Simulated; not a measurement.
# V_B in BP (F-43m), charge −1

How does the lattice of BP (F-43m) respond to V_B at charge −1, and which states lie at the filling edge? The model is a cell of 64 host atoms with 1 B taken out.

Method: plane-wave PAW DFT, r2SCAN; relaxation and single points of a defect supercell at fixed charge in a uniform background.

## (1) Set-up

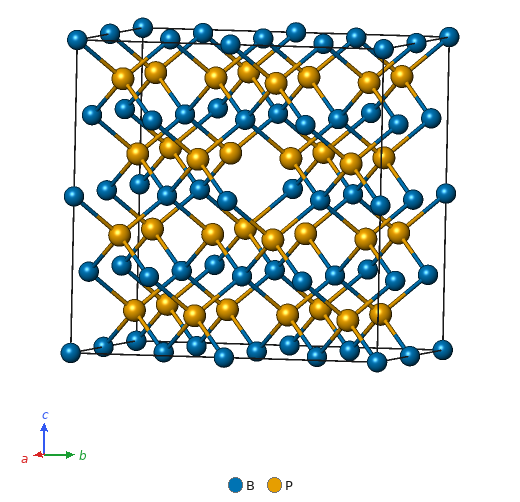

Start, viewed slightly off an axis; boron blue, phosphorus orange. Bonds to atoms that aren't drawn are left out. Some periodic images of atoms are drawn too.

The cell holds 63 atoms: 31 B and 32 P. Cell: a = 9.073 Å, b = 9.073 Å, c = 9.073 Å, α = 90.0°, β = 90.0°, γ = 90.0°. It derives from BP (space group F-43m). Nearest the centre at fractional (0.500, 0.500, 0.500): P16 at 1.96 Å, P23 at 1.96 Å, P60 at 1.96 Å, P38 at 1.96 Å, B57 at 3.21 Å, B59 at 3.21 Å, B58 at 3.21 Å, B28 at 3.21 Å. The cell carries charge −1.

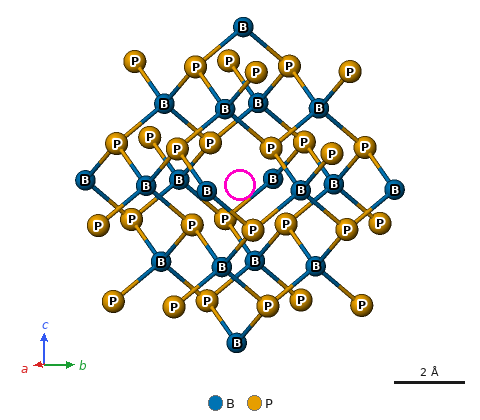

The atoms within 5 Å of the centre. A ring marks the centre wherever it is empty.

Coordinates:

```xyz
63
Lattice="9.0727 0.0000 0.0000 0.0000 0.0000 -9.0727 0.0000 9.0727 0.0000" Properties=species:S:1:pos:R:3 pbc="T T T"
B     0.0000    0.0000    0.0000
B     0.0000    2.2682   -2.2682
B     2.2682    2.2682    0.0000
B     2.2682    0.0000   -2.2682
P     1.1341    1.1341   -1.1341
P     1.1341    3.4023   -3.4023
P     3.4023    3.4023   -1.1341
P     3.4023    1.1341   -3.4023
B     0.0000    4.5364    0.0000
B     0.0000    6.8046   -2.2682
B     2.2682    6.8046    0.0000
B     2.2682    4.5364   -2.2682
P     1.1341    5.6705   -1.1341
P     1.1341    7.9386   -3.4023
P     3.4023    7.9386   -1.1341
P     3.4023    5.6705   -3.4023
B     0.0000    0.0000   -4.5364
B     0.0000    2.2682   -6.8046
B     2.2682    2.2682   -4.5364
B     2.2682    0.0000   -6.8046
P     1.1341    1.1341   -5.6705
P     1.1341    3.4023   -7.9386
P     3.4023    3.4023   -5.6705
P     3.4023    1.1341   -7.9386
B     0.0000    4.5364   -4.5364
B     0.0000    6.8046   -6.8046
B     2.2682    6.8046   -4.5364
B     2.2682    4.5364   -6.8046
P     1.1341    5.6705   -5.6705
P     1.1341    7.9386   -7.9386
P     3.4023    7.9386   -5.6705
P     3.4023    5.6705   -7.9386
B     4.5364    0.0000    0.0000
B     4.5364    2.2682   -2.2682
B     6.8046    2.2682    0.0000
B     6.8046    0.0000   -2.2682
P     5.6705    1.1341   -1.1341
P     5.6705    3.4023   -3.4023
P     7.9386    3.4023   -1.1341
P     7.9386    1.1341   -3.4023
B     4.5364    4.5364    0.0000
B     4.5364    6.8046   -2.2682
B     6.8046    6.8046    0.0000
B     6.8046    4.5364   -2.2682
P     5.6705    5.6705   -1.1341
P     5.6705    7.9386   -3.4023
P     7.9386    7.9386   -1.1341
P     7.9386    5.6705   -3.4023
B     4.5364    0.0000   -4.5364
B     4.5364    2.2682   -6.8046
B     6.8046    2.2682   -4.5364
B     6.8046    0.0000   -6.8046
P     5.6705    1.1341   -5.6705
P     5.6705    3.4023   -7.9386
P     7.9386    3.4023   -5.6705
P     7.9386    1.1341   -7.9386
B     4.5364    6.8046   -6.8046
B     6.8046    6.8046   -4.5364
B     6.8046    4.5364   -6.8046
P     5.6705    5.6705   -5.6705
P     5.6705    7.9386   -7.9386
P     7.9386    7.9386   -5.6705
P     7.9386    5.6705   -7.9386
```

The host's dielectric constants go in as inputs: 9.31 for the electrons alone, 9.42 with the ions, computed on the host (DFPT, PBEsol, on the r2SCAN cell), and a cell off the functional's own equilibrium shifts the ionic part.

The cell's shortest repeat is 9.1 Å.

The total moment is held at 2 μB.

## (2) Relaxation, r2SCAN

Random displacements of about 0.05 Å break the site symmetry at the start, so that the relaxation can reach a distorted minimum if there is one. Forces are taken at one point at (¼, ¼, ¼). The cell holds 1 electron more than the neutral one, with a uniform background that keeps it neutral on the whole. The moment is locked at 2 μB to get this spin state; other moments, where tried, are runs of their own.

File qm1_M2.relax/input.yaml:

```yaml
crystal:
  lattice:
    - [4.53637082, 0.0, 0.0]
    - [0.0, 0.0, -4.53637082]
    - [0.0, 4.53637082, 0.0]
  atoms:
    - { symbol: B, position: [0.0, 0.0, 0.0] }
    - { symbol: B, position: [0.0, 0.5, 0.5] }
    - { symbol: B, position: [0.5, 0.0, 0.5] }
    - { symbol: B, position: [0.5, 0.5, 0.0] }
    - { symbol: P, position: [0.25, 0.25, 0.25] }
    - { symbol: P, position: [0.25, 0.75, 0.75] }
    - { symbol: P, position: [0.75, 0.25, 0.75] }
    - { symbol: P, position: [0.75, 0.75, 0.25] }
  supercell: [2, 2, 2]
  defects: [{ vacancy: 56 }]
total_charge: -1
basis:
  ecutwfc: 500
  xc_grid: 2
hamiltonian:
  xc: r2scan
  pseudopotentials: { kind: paw, paw: { folder: soft_1 } }
kpoints:
  mp_grid: { grid: [1, 1, 1], shift: [0.25, 0.25, 0.25] }
magnetization:
  spin_polarized: true
  initial_magnetization: 2
  spin_locking: { lock_magnetization: hard }
scf:
  occupations: { method: fixed }
  max_iter: 100
output:
  forces: true
  charged_corrections: { epsilon: 9.31, static_epsilon: 9.42 }
relax:
  f_tol: 0.02
  max_steps: 80
  random_displacement: { amplitude: 0.05, seed: 5519 }
checkpoint:
  write: "../qm1_M2.relax.run"
  compress: false
  write_wavefunctions: true
  write_every: 100000
```

Started as:

```bash
$ dft run input.yaml --threads 4 --pin off --max-ram 7536MiB --backend cpu --events-out ev --progress --plain --runs-dir out
```

Numbers of over 12 decimals in the logs are rounded to 6 here.

Output:

```text
[... repeated set-up lines and file paths are left out, and long positions are rounded to six places ...]
Warning: This run holds its total moment fixed (magnetization.spin_locking.lock_magnetization: hard) and mixes its density by anderson or broyden (scf.mixing.algorithm, typed or taken by auto). [...]
Engine: dft, x86_64-unknown-linux-gnu
Pseudopotentials: kind: paw
Pseudopotential: B, paw, valence charge 3, recommended cutoff 500 eV (meta_gga), soft_1/B.paw
Pseudopotential: P, paw, valence charge 5, recommended cutoff 500 eV (meta_gga), soft_1/P.paw
Functional definition: r2SCAN
  parameter k0 = 0.174
  parameter k1 = 0.065
  parameter a1 = 4.9479
  exchange = r2scan_x(k0 = k0, k1 = k1, a1 = a1)
  correlation = r2scan_c
Crystal: 63 atoms, lattice volume = 746.819 Å³
Basis set: ecut = 500 eV, 18949 PW (Γ), exchange–correlation on 144×144×144 points (8 copies of the dense FFT grid, shifted against one another)
Bands: 191, of which v1, the nominal top of the filled ones, is band 127 counted from 1 (126 counted from 0)
Symmetry: 1 space group operations
k-points: 1
Non-local potential: B, projectors of the file, l = 0: 2, l = 1: 2, l = 2: 1
Non-local potential: P, projectors of the file, l = 0: 2, l = 1: 2, l = 2: 1
PAW form: soft (Blöchl's): semilocal exchange-correlation on the pseudo side does not see the compensation charge
PAW frozen core: B, regenerated for the run's functional (the file was generated under x = pbe(κ = 0.804, μ = 0.219515), c = pbe(β = 0.066725))
PAW frozen core: P, regenerated for the run's functional (the file was generated under x = pbe(κ = 0.804, μ = 0.219515), c = pbe(β = 0.066725))
PAW one-centre angular grid: B, 302 points (default); XC on 223 of its mesh's 2233 points in the sphere
PAW one-centre angular grid: P, 302 points (default); XC on 160 Gauss nodes
Initial density: superposition of atomic densities (chi_scale 0.1, normalization cell)
Starting moments: Σ|m| = 2 μB on 63 of 63 sites
Initial wavefunctions: pseudopotential atomic-orbital guess
Functional: x = r2scan, c = r2scan; τ floored in thin density (d = 2e-4 eV/Å³)
SCF iter   1: F=—  HF=-29172.976491 eV  |F-HF|=—  |Δ(HF+E_count)|=         —  Δρ=4.21e-2 (↑4.18e-2 ↓4.21e-2)  dr2=5.65e1  dr2_τ=1.66e0  dr2_m=1.42e-1  M=2.000 μB ∫|m|=2.005 μB  β_m=1.20  ethr=3.10e-3  ⟨swp⟩=6.0  Hψ=1356  notcnv=0  defer=120
preconditioner: auto → Resta (q_TF=auto, 2.279 Å⁻¹)  ε∞=4.5  [insulator: Δε(μ)=0.479 eV  Ē_g=11.590 eV  n_scr=146 (ndim 8)  ℏωp=21.7 eV  f_vac=0.000  ε∞_Penn≈4.5]
spin=Collinear: Resta preconditioning applied to the charge; magnetization (m = ρ↑ − ρ↓) channel mixes plain (no charge-response kernel on spin).
SCF iter   2: F=—  HF=-29165.920841 eV  |F-HF|=—  |Δ(HF+E_count)|=    7.06e0  Δρ=2.89e-2 (↑2.88e-2 ↓2.89e-2)  dr2=2.53e1  dr2_τ=5.38e-2  dr2_m=2.18e-3  M=2.000 μB ∫|m|=2.169 μB  β_m=1.20  ethr=3.10e-3  ⟨swp⟩=2.5  Hψ=609  notcnv=0  defer=121  κ⁻¹=1.0e0(r=1)
SCF iter   3: F=—  HF=-29162.160943 eV  |F-HF|=—  |Δ(HF+E_count)|=    3.76e0  Δρ=1.04e-2 (↑1.03e-2 ↓1.04e-2)  dr2=2.90e0  dr2_τ=1.18e-2  dr2_m=2.29e-3  M=2.000 μB ∫|m|=2.297 μB  β_m=1.20  ethr=3.10e-3  ⟨swp⟩=2.0  Hψ=530  notcnv=0  defer=122  κ⁻¹=6.7e-2(r=2)
SCF iter   4: F=—  HF=-29162.078990 eV  |F-HF|=—  |Δ(HF+E_count)|=   8.20e-2  Δρ=5.11e-3 (↑5.08e-3 ↓5.11e-3)  dr2=8.03e-1  dr2_τ=2.36e-3  dr2_m=2.24e-4  M=2.000 μB ∫|m|=2.253 μB  β_m=1.20  ethr=1.14e-3  ⟨swp⟩=3.0  Hψ=528  notcnv=0  defer=123  κ⁻¹=6.9e-3(r=3)
SCF iter   5: F=—  HF=-29162.045871 eV  |F-HF|=—  |Δ(HF+E_count)|=   3.31e-2  Δρ=9.59e-4 (↑9.51e-4 ↓9.59e-4)  dr2=1.63e-2  dr2_τ=4.86e-4  dr2_m=6.79e-4  M=2.000 μB ∫|m|=2.210 μB  β_m=1.20  ethr=3.16e-4  ⟨swp⟩=2.5  Hψ=497  notcnv=0  defer=123  κ⁻¹=2.6e-4(r=4)
SCF iter   6: F=—  HF=-29162.054451 eV  |F-HF|=—  |Δ(HF+E_count)|=   8.58e-3  Δρ=7.01e-4 (↑7.01e-4 ↓6.78e-4)  dr2=7.64e-3  dr2_τ=2.20e-4  dr2_m=1.74e-5  M=2.000 μB ∫|m|=2.232 μB  β_m=1.20  ethr=6.40e-6  ⟨swp⟩=3.0  Hψ=505  notcnv=0  defer=124  κ⁻¹=8.6e-5(r=5)
SCF iter   7: F=—  HF=-29162.058267 eV  |F-HF|=—  |Δ(HF+E_count)|=   3.82e-3  Δρ=2.83e-4 (↑2.63e-4 ↓2.83e-4)  dr2=1.03e-3  dr2_τ=2.86e-5  dr2_m=3.82e-5  M=2.000 μB ∫|m|=2.237 μB  β_m=1.20  ethr=3.01e-6  ⟨swp⟩=2.0  Hψ=557  notcnv=0  defer=124  κ⁻¹=3.1e-5(r=6)
SCF iter   8: F=—  HF=-29162.059219 eV  |F-HF|=—  |Δ(HF+E_count)|=   9.51e-4  Δρ=1.11e-4 (↑1.05e-4 ↓1.11e-4)  dr2=2.73e-4  dr2_τ=2.06e-6  dr2_m=3.80e-6  M=2.000 μB ∫|m|=2.232 μB  β_m=1.20  ethr=4.06e-7  ⟨swp⟩=2.0  Hψ=485  notcnv=0  defer=124  κ⁻¹=4.4e-6(r=7)
SCF iter   9: F=—  HF=-29162.059324 eV  |F-HF|=—  |Δ(HF+E_count)|=   1.05e-4  Δρ=3.37e-5 (↑3.37e-5 ↓2.92e-5)  dr2=1.99e-5  dr2_τ=2.87e-7  dr2_m=7.66e-7  M=2.000 μB ∫|m|=2.230 μB  β_m=1.20  ethr=1.08e-7  ⟨swp⟩=3.0  Hψ=487  notcnv=0  defer=124  κ⁻¹=1.0e-6(r=8)
SCF iter  10: F=—  HF=-29162.059335 eV  |F-HF|=—  |Δ(HF+E_count)|=   1.13e-5  Δρ=1.22e-5 (↑1.22e-5 ↓1.14e-5)  dr2=3.28e-6  dr2_τ=1.82e-7  dr2_m=6.99e-8  M=2.000 μB ∫|m|=2.230 μB  β_m=1.20  ethr=3.94e-9  ⟨swp⟩=5.0  Hψ=1031  notcnv=0  κ⁻¹=2.3e-7(r=8)
SCF iter  11: F=-29162.059333 eV  HF=-29162.059334 eV  |F-HF|=7.87e-7  |Δ(HF+E_count)|=   1.66e-6  Δρ=6.82e-6 (↑6.50e-6 ↓6.82e-6)  dr2=9.32e-7  dr2_τ=7.35e-8  dr2_m=1.17e-8  M=2.000 μB ∫|m|=2.230 μB  ethr=1.29e-9  ⟨swp⟩=4.0  Hψ=869  notcnv=0
SCF 1 converged in 11 iterations: F = -29162.059333 eV  dr2 = 9.32e-7
  greatest PAW one-centre occupation: 0.796 electrons in one spin orbital (limit 2), on the P atom at site 15 (counted from 0), in its partial waves of l = 0
relax step   1: F+E_penalty+E_count = -29162.05933281 eV  Δ(F+E_penalty+E_count) = +0.000e0 eV  max|allowed force component| = 1.726e0 eV/Å  Δτ_max = 0.0000 Å  (11 SCF iters, dr2 threshold 1.00e-5 eV, accepted)
[... the SCF cycles and remarks between the steps are left out from here to the last step ...]
relax step   2: F+E_penalty+E_count = -29163.38089823 eV  Δ(F+E_penalty+E_count) = -1.322e0 eV  max|allowed force component| = 8.858e-1 eV/Å  Δτ_max = 0.0822 Å  (6 SCF iters, dr2 threshold 1.00e-4 eV, accepted)
relax step   3: F+E_penalty+E_count = -29163.75089606 eV  Δ(F+E_penalty+E_count) = -3.700e-1 eV  max|allowed force component| = 7.452e-2 eV/Å  Δτ_max = 0.0501 Å  (6 SCF iters, dr2 threshold 4.90e-5 eV, accepted)
SCF iter   1: F=—  HF=-29163.753031 eV  |F-HF|=—  |Δ(HF+E_count)|=         —  Δρ=2.77e-4 (↑2.75e-4 ↓2.77e-4)  dr2=2.01e-3  dr2_τ=2.25e-4  dr2_m=1.76e-5  M=2.000 μB ∫|m|=2.233 μB  β_m=1.20  ethr=1.29e-5  ⟨swp⟩=5.5  Hψ=754  notcnv=0  defer=124
SCF iter   2: F=—  HF=-29163.753578 eV  |F-HF|=—  |Δ(HF+E_count)|=   5.46e-4  Δρ=2.00e-4 (↑1.99e-4 ↓2.00e-4)  dr2=9.98e-4  dr2_τ=1.72e-6  dr2_m=8.75e-7  M=2.000 μB ∫|m|=2.234 μB  β_m=1.20  ethr=7.91e-7  ⟨swp⟩=2.0  Hψ=506  notcnv=0  defer=124  κ⁻¹=1.0e0(r=1)
SCF iter   3: F=—  HF=-29163.753448 eV  |F-HF|=—  |Δ(HF+E_count)|=   1.30e-4  Δρ=9.13e-5 (↑9.13e-5 ↓9.08e-5)  dr2=1.76e-4  dr2_τ=4.36e-7  dr2_m=3.31e-7  M=2.000 μB ∫|m|=2.234 μB  β_m=1.20  ethr=3.93e-7  ⟨swp⟩=2.5  Hψ=428  notcnv=0  defer=124  κ⁻¹=2.0e-1(r=2)
SCF iter   4: F=—  HF=-29163.753450 eV  |F-HF|=—  |Δ(HF+E_count)|=   2.50e-6  Δρ=2.70e-5 (↑2.68e-5 ↓2.70e-5)  dr2=1.94e-5  dr2_τ=4.29e-8  dr2_m=1.47e-7  M=2.000 μB ∫|m|=2.234 μB  β_m=1.20  ethr=6.93e-8  ⟨swp⟩=3.0  Hψ=652  notcnv=0  defer=124  κ⁻¹=6.5e-3(r=3)
SCF iter   5: F=—  HF=-29163.753980 eV  |F-HF|=—  |Δ(HF+E_count)|=   5.30e-4  Δρ=1.14e-5 (↑1.14e-5 ↓1.13e-5)  dr2=2.56e-6  dr2_τ=1.75e-8  dr2_m=8.38e-8  M=2.000 μB ∫|m|=2.234 μB  β_m=1.20  ethr=7.63e-9  ⟨swp⟩=2.5  Hψ=476  notcnv=0  defer=124  κ⁻¹=1.8e-3(r=4)
SCF iter   6: F=—  HF=-29163.753981 eV  |F-HF|=—  |Δ(HF+E_count)|=   1.10e-6  Δρ=4.95e-6 (↑4.91e-6 ↓4.95e-6)  dr2=5.48e-7  dr2_τ=4.17e-9  dr2_m=1.74e-8  M=2.000 μB ∫|m|=2.234 μB  β_m=1.20  ethr=1.01e-9  ⟨swp⟩=2.5  Hψ=445  notcnv=0  defer=124  κ⁻¹=6.1e-4(r=5)
SCF iter   7: F=—  HF=-29163.753982 eV  |F-HF|=—  |Δ(HF+E_count)|=   2.34e-7  Δρ=2.87e-6 (↑2.87e-6 ↓2.86e-6)  dr2=2.33e-7  dr2_τ=7.99e-10  dr2_m=7.97e-10  M=2.000 μB ∫|m|=2.234 μB  β_m=1.20  ethr=2.16e-10  ⟨swp⟩=3.0  Hψ=501  notcnv=0  defer=124  κ⁻¹=6.1e-5(r=6)
SCF iter   8: F=—  HF=-29163.753982 eV  |F-HF|=—  |Δ(HF+E_count)|=   6.70e-8  Δρ=9.69e-7 (↑9.69e-7 ↓9.08e-7)  dr2=2.11e-8  dr2_τ=2.67e-10  dr2_m=9.72e-10  M=2.000 μB ∫|m|=2.234 μB  β_m=1.20  ethr=3.94e-11  ⟨swp⟩=5.0  Hψ=1066  notcnv=0  κ⁻¹=2.0e-5(r=7)
SCF iter   9: F=-29163.753982 eV  HF=-29163.753982 eV  |F-HF|=1.71e-9  |Δ(HF+E_count)|=   1.33e-8  Δρ=4.95e-7 (↑4.95e-7 ↓4.79e-7)  dr2=6.20e-9  dr2_τ=3.80e-11  dr2_m=1.08e-10  M=2.000 μB ∫|m|=2.234 μB  ethr=8.32e-12  ⟨swp⟩=4.0  Hψ=795  notcnv=0
SCF 4 converged in 9 iterations: F = -29163.753982 eV  dr2 = 6.20e-9
relax step   4: F+E_penalty+E_count = -29163.75398165 eV  Δ(F+E_penalty+E_count) = -3.086e-3 eV  max|allowed force component| = 1.355e-2 eV/Å  Δτ_max = 0.0078 Å  (9 SCF iters, accepted)
NSCF: frozen V_eff on 1 k-points
the band table was solved once a step of the walk had ended and its energy, with any forces and stress, was formed, with the checks that follow a solve (2204 applications of the Hamiltonian). They found nothing against the state; [...]
iter 1 solved again at ethr=2.45e-12 eV; its pass at ethr=3.10e-3 eV (dr2=6.21e-9 eV) is discarded
SCF iter   1: F=—  HF=-29163.753982 eV  |F-HF|=—  |Δ(HF+E_count)|=         —  Δρ=4.95e-7 (↑4.95e-7 ↓4.79e-7)  dr2=6.19e-9  dr2_τ=3.81e-11  dr2_m=1.12e-10  M=2.000 μB ∫|m|=2.234 μB  β_m=1.20  ethr=2.45e-12  ⟨swp⟩=1.0  Hψ=1062  notcnv=0
SCF iter   2: F=-29163.753982 eV  HF=-29163.753982 eV  |F-HF|=1.24e-9  |Δ(HF+E_count)|=   1.41e-9  Δρ=3.60e-7 (↑3.57e-7 ↓3.60e-7)  dr2=3.47e-9  dr2_τ=1.63e-11  dr2_m=1.10e-11  M=2.000 μB ∫|m|=2.234 μB  ethr=2.44e-12  ⟨swp⟩=3.0  Hψ=664  notcnv=0
SCF 5 converged in 2 iterations: F = -29163.753982 eV  dr2 = 3.47e-9
NSCF: frozen V_eff on 1 k-points
the band table was solved once a step of the walk had ended and its energy, with any forces and stress, was formed, with the checks that follow a solve (1338 applications of the Hamiltonian). They found nothing against the state; [...]
SCF converged after 2 iterations
Stability not checked: this state was not tested for a lower state beside it, because the mixer in use, unlike msr1, does not test its closes by its own steps (another_mixer; see scf.mixing.algorithm and scf.lower_state_search)
Magnetization: 2.0000 μB (128.0000 up, 126.0000 down)
Absolute magnetization: 2.2393 μB (∫|ρ↑−ρ↓|, with the PAW one-centre terms)
Spin contamination: 0.0119 ħ² per cell (⟨S²⟩ above its minimum at these occupations)
Per-site moments (μB) at R_I (Å): [(0.00247373, 0.811217), (-0.00111465, 0.809943), (-0.00111307, 0.809738), [... 60 left out ...]
Free energy (F): -29163.753982 eV
Harris-Foulkes:  -29163.753982 eV  (|F-HF|=1.24e-9)
Internal energy: -29163.753982 eV  (E = F + TS)
E sigma→0 (E₀):  -29163.753982 eV
Fermi energy:    9.213077 (↑ 9.203364, ↓ 9.213077) eV
--- Per-component energies (eV) ---
  E_band       = 579.649645
  E_kinetic    = 3822.406959
  E_local      = -1994.236913  (includes V_loc(G=0)·N_el)
  E_nonlocal   = 1240.465747
  E_hartree    = 568.037977
  E_xc         = -3223.295117
  E_vxc        = -3456.388474  (∫ρ·V_xc dr)
  E_paw        = -20581.340563  (= ΣΔE_a)
  E_vpaw       = -325.571327  (= ΣTr[D̂ρ^β])
  E_aug_tail   = 0.000009  (compensation charges beyond the density's cutoff)
  E_vtau       = 156.897687  (kinetic-family band-sum trace: ∫τ·v_τ [+ j·A + Jᵃ·Aᵃ] dr)
  E_ewald      = -8992.313419
  E_core_change = -3.478661  (= ΣΔE_core)
  E_smearing   = -0.000000  (= −TS)
  E_closure    = 0.000000  (closes the sum)
  E_deformation_potential = -16.064604  (in the stress; not in F)
  Σ components = -29163.753982   (vs F -29163.753982, Δ=0.00e0)
--- Forces (eV/Å), atoms counted from 1 ---
  atom   1  B     -0.00105933     0.00102737     0.00041407
  atom   2  B      0.00103300    -0.00086047     0.00003644
  [... 9 atoms left out ...]
  atom  12  B      0.00573287     0.00090100    -0.00702633
  [... 3 atoms left out ...]
  atom  16  P      0.00578289     0.00592635     0.00641503
  [... 2 atoms left out ...]
  atom  19  B      0.00615635     0.00297341     0.00462627
  [... 3 atoms left out ...]
  atom  23  P      0.00752514     0.00352459    -0.01012185
  [... 3 atoms left out ...]
  atom  27  B      0.00068284    -0.00600514    -0.00065610
  atom  28  B      0.00726814     0.00740212     0.00836485
  [... 9 atoms left out ...]
  atom  38  P      0.00961108     0.01309170    -0.01307734
  [... 3 atoms left out ...]
  atom  42  B     -0.00514646    -0.00063151    -0.00232386
  [... 7 atoms left out ...]
  atom  50  B      0.00198491     0.00422700     0.00136309
  [... 9 atoms left out ...]
  atom  60  P     -0.01119724     0.00548890     0.00200924
  [... 3 atoms left out ...]
  max |Σ_I F_I| component: 3.89e-3 eV/Å
--- Charged-cell corrections in eV (Makov–Payne, q = -1.000 e, ε = 9.420) ---
  F (periodic)     = -29163.753982  (uncorrected; the corrections below are reported, never added to it)
  E_corr1          = +0.239022  (monopole, q²α_M/2εL)
  F Makov-Payne    = -29163.514960  (F + E_corr1; no measured alignment; for a localised charge, not one spread in a band: unchecked)
  no potential alignment in this run, which stands beside a crystal: run the host's input off dft write-host-input, and read the two finished runs by dft place-levels (neither reads a slab, a wire or a sheet, whose cell leaves a vacuum)
--- Band table (eV) ---
  k-point 0 ↑: bands = ["-6.9177", "-6.1811", "-6.1805", "-6.0371", [... 183 left out ...] "15.3425", "15.3430", "15.3450", "15.4458"]
  k-point 0 ↓: bands = ["-6.8889", "-6.1481", "-6.1476", "-6.0119", [... 183 left out ...] "15.4139", "15.4141", "15.4453", "15.4843"]
--- Relaxed structure (4 steps of the walk, 4 accepted, 0 SCFs on fresh bases) ---
  F+E_penalty+E_count = -29163.75398165 eV   max|allowed force component| = 1.355e-2 eV/Å
  atoms:
    - { symbol: B, position: [-0.000503, -0.000323, 0.000785] }
    - { symbol: B, position: [-0.000929, 0.249922, 0.251019] }
    [... 9 atoms left out ...]
    - { symbol: B, position: [0.248940, 0.249147, 0.501202] }
    [... 3 atoms left out ...]
    - { symbol: P, position: [0.373056, 0.373367, 0.623972] }
    [... 2 atoms left out ...]
    - { symbol: B, position: [0.248879, 0.500122, 0.250226] }
    [... 3 atoms left out ...]
    - { symbol: P, position: [0.372970, 0.622851, 0.374335] }
    [... 3 atoms left out ...]
    - { symbol: B, position: [0.250682, 0.500108, 0.749479] }
    - { symbol: B, position: [0.250589, 0.748369, 0.501090] }
    [... 9 atoms left out ...]
    - { symbol: P, position: [0.622781, 0.373146, 0.374249] }
    [... 3 atoms left out ...]
    - { symbol: B, position: [0.499877, 0.250922, 0.749442] }
    [... 7 atoms left out ...]
    - { symbol: B, position: [0.499783, 0.748319, 0.251932] }
    [... 9 atoms left out ...]
    - { symbol: P, position: [0.622644, 0.622737, 0.623854] }
    [... 3 atoms left out ...]
```

Wall time 46 s (4 threads of Intel Xeon 6975P-C (Granite Rapids), shared host); peak memory 2.5 GiB.

(Continued in part 2 of 2.)

[Logs are printed without paths, hosts, clocks, repeated set-up lines and the standing remarks that a program may print on its own settings, such as how far it seeks lower states.]

[Hosts, paths, dates, database ids (printed as entryN), source tags and the programs' standing remarks are cut or masked in the printed files.]

[A defect's name tells the site on which it was built; relaxed atoms can leave that site.]

[For some hosts the program warned that the k-mesh of the response run may be too coarse for force constants and the static dielectric constant; such warnings are not shown here.]
